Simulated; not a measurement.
# Cost against accuracy in the optics of WSeS (model structure), part 2 of 2

Settings are changed, step by step, from a base run on WSeS (model structure). The structure is a model built here, which may or may not match a known phase.

DFT, PBE, plane-wave PAW, default files, scalar-relativistic, independent-particle optical response without local fields.

So far. Step 5 (Line width, 0.3 eV): The static polarisability goes from 7.15 to 7.17 Å, the least direct gap stays at 1.70 eV, the onset stays at 1.70 eV and the strongest peak goes from 4.02 to 4.11 eV, at about the same cost. Step 7 (Coarser mesh, 6×6×1): The static polarisability stays at 7.15 Å, the least direct gap stays at 1.70 eV, the onset stays at 1.70 eV and the strongest peak stays at 4.02 eV, in 29 % of the base run's time.

**8. Functional PBEsol**

The cell stays as it is, so only the potential changes with the functional.

This step: DFT, PBEsol, plane-wave PAW, default files, scalar-relativistic, independent-particle optical response without local fields.

input.yaml reads:

```yaml
crystal:
  lattice:
    - [3.2522701324, 0.0, 0.0]
    - [1.6261350662, 2.8165485546, 0.0]
    - [0.0, 0.0, 30.2879174815]
  atoms:
    - { symbol: W, position: [0.3333333333, 0.3333333333, 0.3136624717] }
    - { symbol: Se, position: [0.0, 0.0, 0.3702151274] }
    - { symbol: S, position: [0.0, 0.0, 0.2629043999] }
  periodic: [true, true, false]
kpoints:
  mp_grid: { grid: [9, 9, 1] }
scf:
  occupations: { method: fixed }
hamiltonian:
  xc: pbesol
  pseudopotentials: { kind: paw }
output:
  optics:
    e_range: [0, 15]
    de: 0.05
    sigma: 0.1
    nscf_kmesh: { grid: [18, 18, 1] }
    bands: { spectra_wanted_up_to: 15 }
```

Launch:

```sh
$ dft run input.yaml --threads 4 --pin off --max-ram 8192MiB --backend cpu --events-out ev --progress --plain --runs-dir out
```

Numbers of over 12 decimals in the logs are rounded to 6 here.

What it wrote:

```text
[...]
Crystal: 3 atoms, lattice volume = 277.443 Å³
Basis set: ecut = 420 eV, 5525 PW (Γ)
Bands: 22, of which v1, the nominal top of the filled ones, is band 18 counted from 1 (17 counted from 0)
[...]
k-points: 12 of 81 (time reversal used)
[...]
SCF 1 converged in 13 iterations: F = -16567.835432 eV  dr2 = 5.95e-12
[...]
SCF converged after 13 iterations
Free energy (F): -16567.835432 eV
[...]
Fermi energy:    -5.483248 eV
[...]
(head of the table of spectra)
# eps_inf(xx yy zz) = 3.996192 3.996192 2.570882
# eps_inf_bands = all
# eps_inf_summed_bands(xx yy zz) = 3.983707 3.983707 2.559418
# eps_inf_completed(xx yy zz) = 3.996192 3.996192 2.570882
# k_sum = mesh_cells
# eps2_relative_error = 0.0010
# eps_inf_relative_error = 0.0038
# f_sum_n_eff(xx yy zz) = 22.399542 22.399542 22.608185 of n_electrons = 36.000000
# f_sum_n_eff_momentum_only(xx yy zz) = 21.455935 21.455935 21.630371
# n_bands = 69
# n_bands_set_by = photon_energy
# valid_up_to_ev = 21.925160
# evaluated_top_ev = 99.400000
# all_electron_strengths = true
# band_completion = completed
# lanczos_steps = 7
# wanted_up_to_ev = 15.000000
# change_inside_cells = 0.0003 (estimated)
```

Wall time 43 s (4 threads of AMD EPYC 7R13 (Zen 3), shared host); peak memory 1.5 GiB; 2.8 min of CPU time.

Read-outs, printed or worked out from the files:

| Item | Value |
| --- | --- |
| static polarisability along x | 7.222 Å |
| onset (0.5 % absorbance, or the direct gap if higher) | 1.690 eV |
| strongest absorbance peak | 3.065 eV |
| peak absorbance | 20.54 % |
| least direct gap on the mesh | 1.690 eV |
| spectra valid up to | 21.93 eV |
| program's estimate of the k-sum error in Im epsilon | 0.1 % |

The absorbance of the free sheet has structure finer than the step of the table below, so its rows give means over 1 eV, whole bins alone (the curve runs from 0 to 15 eV). Peaks (eV: height): base run 3.0: 20.4, 4.0: 20.6, 5.3: 17.9, 6.4: 18.9, 7.0: 18.1, 8.2: 11.2, 10.9: 14.9; functional PBEsol 3.0: 20.4, 4.0: 20.5, 5.3: 18.3, 6.4: 18.9, 7.0: 18.0, 8.2: 11.5, 10.8: 15.2.

The runs together. Absorbance of the free sheet against photon energy; means over each step:

| photon energy (eV) | base run (%) | functional PBEsol (%) |
| --- | --- | --- |
| 1 | 3.1e-4 | 4.4e-4 |
| 2 | 4.15 | 4.21 |
| 3 | 16.8 | 16.9 |
| 4 | 16.9 | 17.2 |
| 5 | 15.1 | 15.3 |
| 6 | 15.9 | 16.0 |
| 7 | 13.1 | 13.1 |
| 8 | 10.1 | 10.3 |
| 9 | 9.96 | 10.1 |
| 10 | 12.2 | 12.3 |
| 11 | 13.3 | 13.2 |
| 12 | 10.7 | 10.5 |
| 13 | 9.56 | 9.30 |
| 14 | 7.82 | 7.65 |

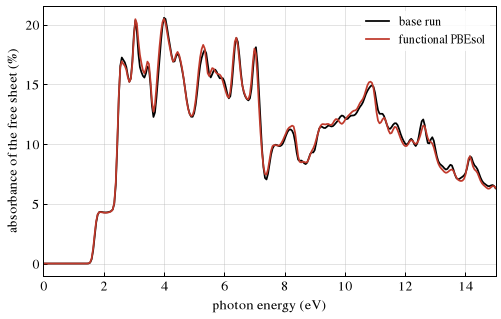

Absorbance of the free sheet, plotted against photon energy.

The static polarisability goes from 7.15 to 7.22 Å, the least direct gap goes from 1.70 to 1.69 eV, the onset goes from 1.70 to 1.69 eV and the strongest peak goes from 4.02 to 3.07 eV, at about the same cost.

**9. The ladder**

Missteps, static runs and runs along another axis are left out of this table.

Times are for 4 threads of AMD EPYC 7R13 (Zen 3), shared host. Results by setting:

| no. | run | strongest absorbance peak (eV) | onset (0.5 % absorbance, or the direct gap if higher) (eV) | static polarisability along x (Å) | time | memory (GiB) |
| --- | --- | --- | --- | --- | --- | --- |
| 1 | spectrum | 4.019 | 1.698 | 7.147 | 42 s | 1.5 |
| 2 | spin-orbit coupling | 3.920 | 1.429 | 7.240 | 5.4 min | 3.1 |
| 3 | line width, 0.3 eV | 4.115 | 1.698 | 7.174 | 39 s | 1.4 |
| 4 | coarser mesh, 6×6×1 | 4.020 | 1.698 | 7.147 | 12 s | 1.0 |
| 5 | functional PBEsol | 3.065 | 1.690 | 7.222 | 43 s | 1.5 |

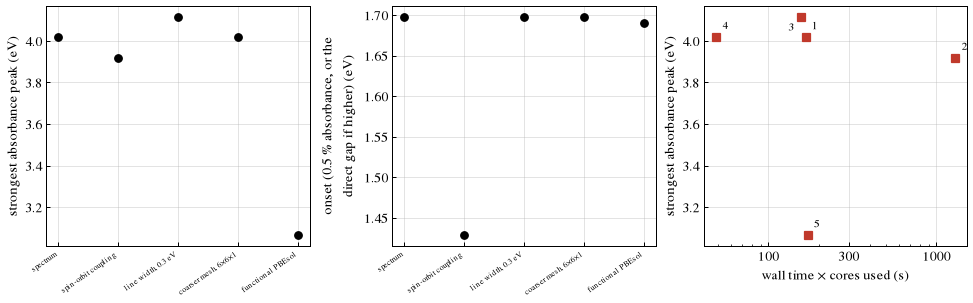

The series as plots; the last panel sets the first result against cost, with the runs numbered as in the table.

**10. Summary of results**

```
static polarisability along x                         : 7.15 Å
onset (0.5 % absorbance, or the direct gap if higher) : 1.70 eV
strongest absorbance peak                             : 4.02 eV
peak absorbance                                       : 20.6 %
```

**Reading.** The static polarisability, missteps apart, moves most in “spin-orbit coupling” (+1 %) and “functional PBEsol” (+1 %). It changes by under 1 % in “line width, 0.3 eV” and “coarser mesh, 6×6×1”. Lines 0.1 eV wide carry a tail of absorption under the direct gap, past the threshold already at 1.61 eV. Excitons and phonon-assisted transitions are missing, and so are local fields; PBE gaps are as a rule too small, which pulls the onset down and the polarisability up. In the base run ε includes the program's bounded estimate of what the bands above those summed add. Spin-orbit coupling is left out of the base run although heavy atoms are present. In the base run the cell is 30.3 Å high, and the in-plane polarisability is (ε − 1) times that height over 4π; a run in another cell uses its own height.

[Logs are printed without paths, hosts, clocks, repeated set-up lines and the standing remarks that a program may print on its own settings, such as how far it seeks lower states.]

[Hosts, paths, dates, database ids (printed as entryN), source tags and the programs' standing remarks are cut or masked in the printed files.]
